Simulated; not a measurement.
# How λ of Na changes with the meshes

Na in the cubic space group Im3̄m, with a = 4.193 Å. Computed with PBE. λ is the coupling constant of electrons and phonons, and the mesh of the coupling is the one on which the scattering of electrons was summed.

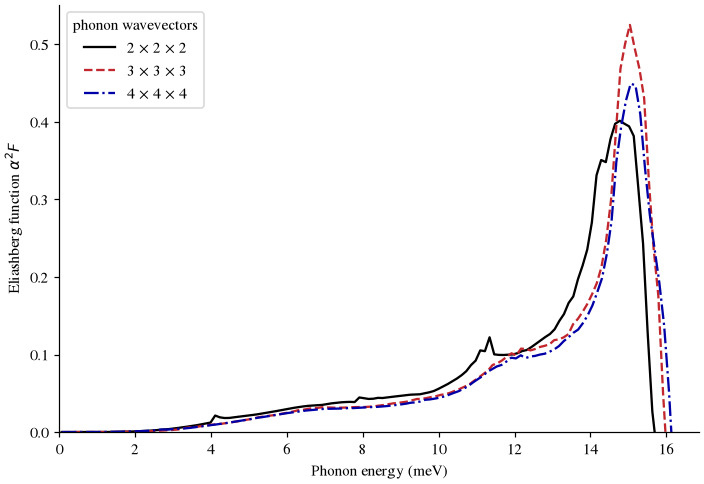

| phonon wavevectors | k-points | mesh of the coupling | λ | resistivity at 300 K (μΩ cm) |
| --- | --- | --- | --- | --- |
| 2 × 2 × 2 | 8 × 8 × 8 | 12 × 12 × 12 | 0.214 | 4.03 |
| 3 × 3 × 3 | 9 × 9 × 9 | 16 × 16 × 16 | 0.202 | 4.17 |
| 4 × 4 × 4 | 12 × 12 × 12 | 20 × 20 × 20 | 0.190 | 3.94 |

From the coarsest to the finest set of meshes λ goes from 0.214 to 0.190; the last step changes it by 5.8 %. The meshes of electrons and phonons grow together, so the change belongs to both. Halving the mesh of the coupling within the last run changes λ by 4 %, so it is settled no better than that. How far the last value still is from that of endlessly fine meshes can't be read off these runs.

What the underlying runs cost (DFPT phonons and electron-phonon coupling, PBE, Na, 1 atom, cutoff 420 eV), all on 4 threads of Arm Neoverse V1, shared host:

| k-mesh | q-mesh | dense mesh | wall time |
| --- | --- | --- | --- |
| 8×8×8 | 2×2×2 | 12×12×12 | 10 s |
| 9×9×9 | 3×3×3 | 16×16×16 | 40 s |
| 12×12×12 | 4×4×4 | 20×20×20 | 2.1 min |
